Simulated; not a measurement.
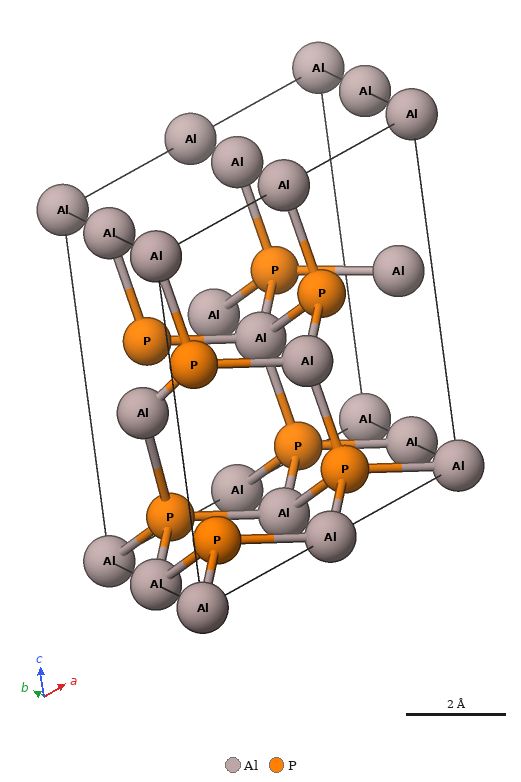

**Figure 1.** The input geometry (ball-and-stick view of the cell of the calculation, seen slightly off an axis). Near neighbours in the crystal (not all of them lie inside the picture): Al has 3 P at 1.58 to 2.73 Å; Al has 4 P at 2.38 Å; P has 3 Al at 1.58 to 2.38 Å; P has 4 Al at 2.38 to 2.73 Å; P has 2 Al at 2.38 Å.

**Al7P8 (charge −3): single-point calculation**

System: Al7P8 (defect cell, 15 atoms in the cell, total charge −3).
Method: DFT PBE, scalar-relativistic, plane waves, PAW, PAW set soft_1, no spin polarisation.

The structure derives from an entry of the Crystallography Open Database. Figures and captions count atoms from 1; the log counts them from 0 in places.

### Input file
```yaml
crystal:
  lattice:
    - [0.0, 5.5065207351, -5.5065207351]
    - [5.5065207351, 5.5065207351, 0.0]
    - [5.5065207351, 0.0, -5.5065207351]
  atoms:
    - { symbol: Al, position: [-0.0128412625, 0.35, 0.5128412625] }
    - { symbol: Al, position: [0.5, 0.0, 0.5] }
    - { symbol: Al, position: [0.5, 0.5, 0.5] }
    - { symbol: Al, position: [0.0, 0.0, 1.0] }
    - { symbol: Al, position: [0.0, 0.5, 1.0] }
    - { symbol: Al, position: [0.5, 0.0, 1.0] }
    - { symbol: Al, position: [0.5, 0.5, 1.0] }
    - { symbol: P, position: [0.125, 0.125, 0.125] }
    - { symbol: P, position: [0.125, 0.625, 0.125] }
    - { symbol: P, position: [0.625, 0.125, 0.125] }
    - { symbol: P, position: [0.625, 0.625, 0.125] }
    - { symbol: P, position: [0.125, 0.125, 0.625] }
    - { symbol: P, position: [0.125, 0.625, 0.625] }
    - { symbol: P, position: [0.625, 0.125, 0.625] }
    - { symbol: P, position: [0.625, 0.625, 0.625] }
total_charge: -3
basis:
  ecutwfc: 420
kpoints:
  mp_grid: { grid: [4, 4, 4] }
hamiltonian:
  xc: pbe
  pseudopotentials: { kind: paw, paw: { folder: soft_1 } }
scf:
  occupations: { method: gaussian, width: 0.05 }
output:
  forces: true
  stress: true
  eigenvalues: true
  write_density: true
  write_potential: true
  elf: true
  volumetric_format: npy
```

Run on 4 threads of AMD EPYC (Zen 5), 32 GiB of memory available, shared host.

Launched with:
```bash
dft run input.yaml --threads 4 --pin off --max-ram 8192MiB --backend cpu --events-out ev --progress --plain --runs-dir out
```

### What the program printed
```
Engine: dft, x86_64-unknown-linux-gnu
Pseudopotentials: kind: paw
Pseudopotential: Al, paw, valence charge 3, recommended cutoff 420 eV (normal), [file]
Pseudopotential: P, paw, valence charge 5, recommended cutoff 420 eV (normal), [file]
Functional definition: PBE
  parameter kappa = 0.804
  parameter beta = 0.06672455060314922
  exchange = pbe_x(kappa = kappa, mu = beta*pi^2/3)
  correlation = pbe_c(beta = beta)
Crystal: 15 atoms, lattice volume = 333.935 Å³
Basis set: ecut = 420 eV, 6423 PW (Γ), exchange–correlation on 108×108×108 points (8 copies of the dense FFT grid, shifted against one another)
Bands: 47, of which v1, the nominal top of the filled ones, is band 32 counted from 1 (31 counted from 0)
Symmetry: 1 space group operations
Space group: P1 (ITA 1), of the structure as read, at distance tolerance 6.9e-5 Å
k-points: 36 of 64 (time reversal used)
Non-local potential: Al, projectors of the file, l = 0: 2, l = 1: 2, l = 2: 1
Non-local potential: P, projectors of the file, l = 0: 2, l = 1: 2, l = 2: 1
PAW form: soft (Blöchl's): semilocal exchange-correlation on the pseudo side does not see the compensation charge
PAW one-centre angular grid: Al, 110 points (default); XC on 64 Gauss nodes
PAW one-centre angular grid: P, 110 points (default); XC on 64 Gauss nodes
Initial density: superposition of atomic densities (chi_scale 0.1, normalization cell, long waves kept (reshape's long-wave potential 0.03 eV rms))
Initial wavefunctions: pseudopotential atomic-orbital guess
Functional: x = pbe(κ = 0.804, μ = 0.2195149727645171), c = pbe(β = 0.06672455060314922)
SCF iter   1: F=—  HF=-9792.394870 eV  |F-HF|=—  |Δ(HF+E_count)|=         —  Δρ=4.25e-2  dr2=9.32e0  ethr=3.10e-3  ⟨swp⟩=11.0  Hψ=11219  notcnv=0  defer=35
preconditioner: auto → Resta (q_TF=auto, 2.072 Å⁻¹)  ε∞=4.8  [insulator: Δε(μ)=0.108 eV  Ē_g=8.292 eV  σ=0.050 eV  W_gap=0.87  n_scr=58 (ndim 8)  ℏωp=16.3 eV  f_vac=0.000  D(μ)=0.22/eV (n_scr^D=0)  ε∞_Penn≈4.8]
SCF iter   2: F=—  HF=-9790.176209 eV  |F-HF|=—  |Δ(HF+E_count)|=    2.22e0  Δρ=2.13e-2  dr2=1.74e0  ethr=3.10e-3  ⟨swp⟩=3.0  Hψ=3659  notcnv=0  defer=293
SCF iter   3: F=—  HF=-9789.754183 eV  |F-HF|=—  |Δ(HF+E_count)|=   4.22e-1  Δρ=5.09e-3  dr2=1.08e-1  ethr=2.72e-3  ⟨swp⟩=2.6  Hψ=2731  notcnv=0  defer=296
SCF iter   4: F=—  HF=-9789.748951 eV  |F-HF|=—  |Δ(HF+E_count)|=   5.23e-3  Δρ=1.45e-3  dr2=1.52e-2  ethr=1.69e-4  ⟨swp⟩=3.6  Hψ=3116  notcnv=0  defer=284
SCF iter   5: F=—  HF=-9789.749416 eV  |F-HF|=—  |Δ(HF+E_count)|=   4.66e-4  Δρ=5.11e-4  dr2=2.41e-3  ethr=2.37e-5  ⟨swp⟩=2.0  Hψ=2313  notcnv=0  defer=284
SCF iter   6: F=—  HF=-9789.749762 eV  |F-HF|=—  |Δ(HF+E_count)|=   3.46e-4  Δρ=1.78e-4  dr2=1.71e-4  ethr=3.77e-6  ⟨swp⟩=2.9  Hψ=2569  notcnv=0  defer=284
SCF iter   7: F=—  HF=-9789.749878 eV  |F-HF|=—  |Δ(HF+E_count)|=   1.17e-4  Δρ=4.73e-5  dr2=1.47e-5  ethr=2.68e-7  ⟨swp⟩=2.0  Hψ=2489  notcnv=0  defer=284
SCF iter   8: F=—  HF=-9789.749961 eV  |F-HF|=—  |Δ(HF+E_count)|=   8.33e-5  Δρ=1.10e-5  dr2=6.70e-7  ethr=2.29e-8  ⟨swp⟩=2.0  Hψ=2490  notcnv=0  defer=284
SCF iter   9: F=-9789.749962 eV  HF=-9789.749962 eV  |F-HF|=1.18e-9  |Δ(HF+E_count)|=   3.28e-7  Δρ=3.02e-6  dr2=5.87e-8  ethr=1.56e-10  ⟨swp⟩=26.6  Hψ=19233  notcnv=0
SCF 1 converged in 9 iterations: F = -9789.749962 eV  dr2 = 5.87e-8
  greatest PAW one-centre occupation: 0.809 electrons in one spin orbital (limit 2), on the P atom at site 11 (counted from 0), in its partial waves of l = 0
```

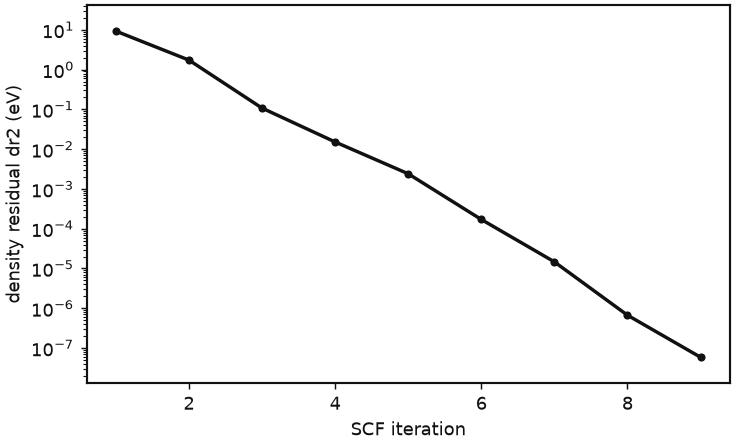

**Figure 2.** Convergence of the self-consistent field: density residual dr2 against the SCF iteration. The residual falls at every step.

```
SCF converged after 9 iterations
Free energy (F): -9789.749962 eV
Harris-Foulkes:  -9789.749962 eV  (|F-HF|=1.18e-9)
Internal energy: -9789.745917 eV  (E = F + TS)
E sigma→0 (E₀):  -9789.747940 eV
Entropy (-TS):   -0.004045 eV (-0.270 meV/atom)
Fermi energy:    5.681687 eV
--- Per-component energies (eV) ---
  E_band       = -0.346222
  E_kinetic    = 742.649499
  E_local      = -716.507646  (includes V_loc(G=0)·N_el)
  E_nonlocal   = 344.231758
  E_hartree    = 221.282074
  E_xc         = -871.494269
  E_vxc        = -723.067385  (∫ρ·V_xc dr)
  E_paw        = -7756.347168  (= ΣΔE_a)
  E_vpaw       = -90.217328  (= ΣTr[D̂ρ^β])
  E_aug_tail   = -0.000019  (compensation charges beyond the density's cutoff)
  E_ewald      = -1753.560146
  E_smearing   = -0.004045  (= −TS)
  E_closure    = 0.000000  (closes the sum)
  E_deformation_potential = -33.149364  (in the stress; not in F)
  Σ components = -9789.749962   (vs F -9789.749962, Δ=0.00e0)
--- Forces (eV/Å), atoms counted from 1 ---
  atom   1  Al    12.77296324    10.44251446    26.82926887
  atom   2  Al     0.66454146     0.33104231    -0.73564568
  atom   3  Al     0.85131254    -1.53387055     0.38571273
  atom   4  Al     0.23727175     0.63069109    -0.81733067
  atom   5  Al    -1.46283318     0.90089547     0.27938341
  atom   6  Al    -0.15063928    -0.19923048     1.34538123
  atom   7  Al     0.19759730     0.06229857     0.52770190
  atom   8  P      0.18736858    -0.38930302    -0.19279975
  atom   9  P      0.11577735    -0.92766366    -0.59215102
  atom  10  P     -0.05151683    -0.04967593     0.02626907
  atom  11  P      0.02137346     0.04333627    -0.11179377
  atom  12  P    -12.15023554    -9.49120906   -26.06349741
  atom  13  P      0.00285072    -0.01633915    -0.02035035
  atom  14  P     -0.37593370     0.22644030    -0.21568751
  atom  15  P     -0.85990278    -0.02991819    -0.64439938
  max |Σ_I F_I| component: 6.17e-5 eV/Å
--- Stress (GPa, compression-positive) ---
       -1.776707       2.371243       7.462146
        2.371251      -3.383052       5.802732
        7.462153       5.802722      13.158871
  P = ⅓ Tr σ = 2.6664 GPa (26.664 kbar)
--- Band table (eV; the first three rows and the last of 36) ---
  k-point 0: bands = ["-7.4760", "-6.4042", "-6.0241", "-5.6585", "-5.4838", "-4.8646", "-4.4770", "-3.4919", "-1.8839", "-1.7988", "-1.7276", "-1.4124", "-0.9666", "-0.2798", "1.1923", "1.6992", "1.8719", "1.9677", "2.0465", "2.2291", "2.3238", "2.8033", "3.2587", "3.4595", "3.5215", "3.5252", "3.6119", "4.0789", "4.2663", "4.9992", "5.3553", "5.4874", "5.5056", "5.9267", "6.0006", "6.0318", "6.1211", "6.2495", "6.5965", "6.9397", "7.0206", "7.6100", "7.9433", "8.2682", "8.3980", "8.6681", "8.9774"]
  k-point 1: bands = ["-7.3325", "-6.5208", "-6.0478", "-5.7844", "-5.5066", "-4.9224", "-4.5404", "-3.5842", "-1.6766", "-1.5617", "-1.3939", "-1.0833", "-0.6047", "-0.0719", "1.1616", "1.3781", "1.4686", "1.7081", "2.0060", "2.1261", "2.3103", "2.4641", "2.5320", "2.8063", "3.2572", "3.4840", "3.5762", "3.6760", "3.9173", "4.6688", "5.2889", "5.4398", "5.7967", "6.0051", "6.2525", "6.4882", "6.8449", "7.0609", "7.2742", "7.3596", "7.5989", "8.1357", "8.2286", "8.5484", "8.6534", "8.7182", "9.0996"]
  k-point 2: bands = ["-7.0136", "-6.8624", "-6.0181", "-5.9042", "-5.5281", "-4.9682", "-4.5999", "-3.6658", "-1.3834", "-1.2821", "-1.0734", "-0.7991", "0.1057", "0.4583", "0.5462", "0.9431", "1.1446", "1.3123", "1.6918", "1.9497", "2.1973", "2.2249", "2.4271", "2.5220", "2.9984", "3.1233", "3.5105", "3.5745", "3.7089", "4.0693", "5.1989", "5.6837", "5.8383", "6.3307", "6.5323", "6.5356", "7.1259", "7.1529", "7.8267", "8.3442", "8.7407", "8.8958", "8.9808", "9.1295", "9.2361", "9.3722", "9.5894"]
  k-point 35: bands = ["-7.2090", "-6.4603", "-6.2561", "-5.7858", "-5.5110", "-5.0624", "-4.7225", "-3.5774", "-1.4058", "-1.2790", "-1.0145", "-0.6188", "-0.4032", "0.6545", "0.7264", "1.0730", "1.3392", "1.4183", "1.6783", "1.8844", "1.9552", "2.2254", "2.3256", "2.5370", "3.0194", "3.0802", "3.1804", "3.4502", "3.9008", "4.1729", "5.1297", "5.7196", "5.9781", "6.0584", "6.5539", "6.7760", "7.0209", "7.3534", "7.4237", "8.2085", "8.8837", "8.9592", "9.1423", "9.2245", "9.2736", "9.3500", "9.4418"]
```

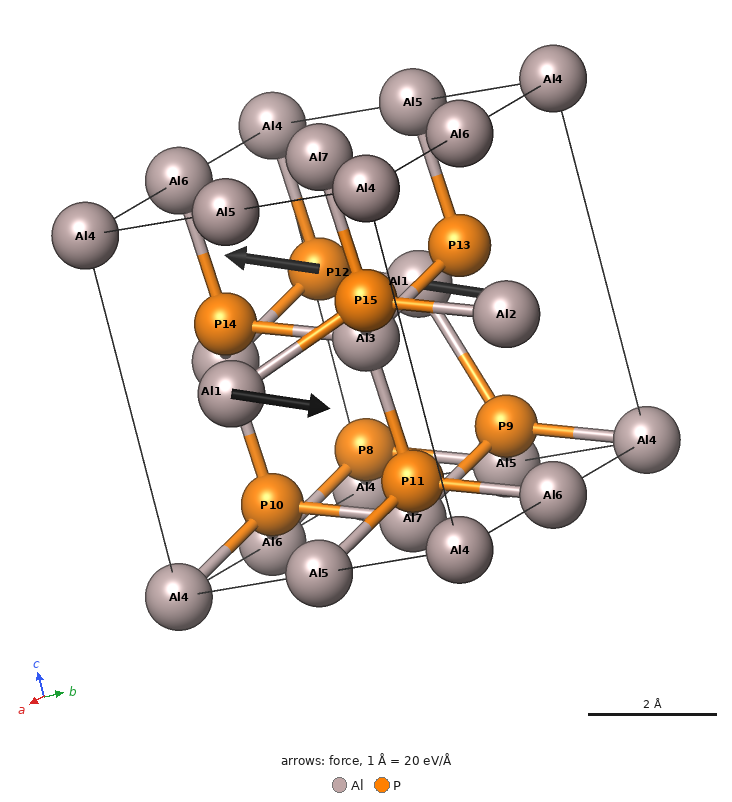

**Figure 3.** Forces on the atoms as black arrows (ball-and-stick view of the cell of the calculation, seen slightly off an axis; atoms are numbered from 1 in the order of the input); the smallest are left out. The largest act on Al1 (31.50 eV/Å); P12 (30.28 eV/Å). The geometry is not a stationary point of this energy.

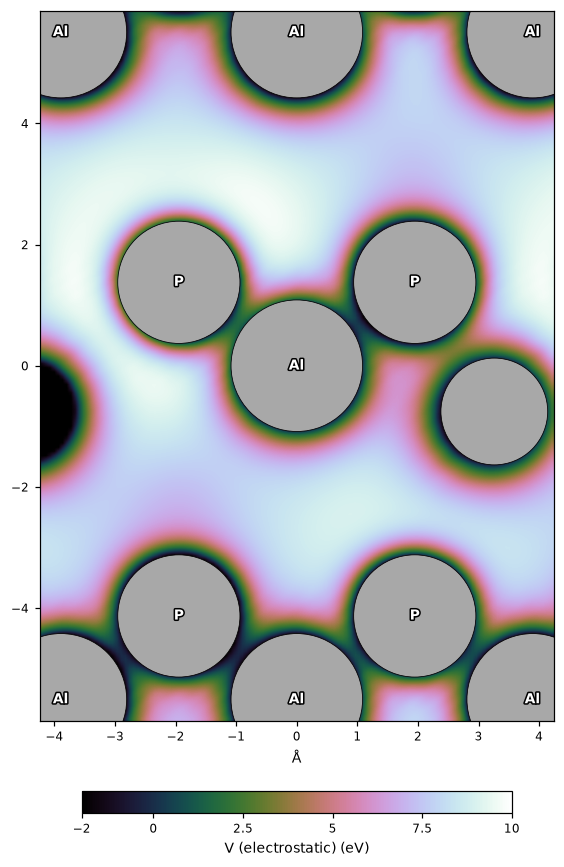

**Figure 4.** Electrostatic potential energy of an electron on the (011̄) plane of the calculation cell. Grey discs, where drawn, cover atomic cores. Outside the cores the potential energy rises away from the atoms and is highest about 1.7 Å from the nearest atoms; outside the discs it spans about 12 eV, and its zero is arbitrary. In a PAW calculation such maps are meaningful between the atoms, not at the nuclei.

### Summary

```tsv
quantity	value
outcome	converged
electrons treated	64
free energy	−9789.7500 eV
Fermi energy	5.682 eV
gap on the k-point mesh	none (metallic)
pressure	2.67 GPa
largest force (length of the vector)	31.496 eV/Å
wall time	5.2 s (CPU time 20 s)
peak memory	0.98 GiB
```
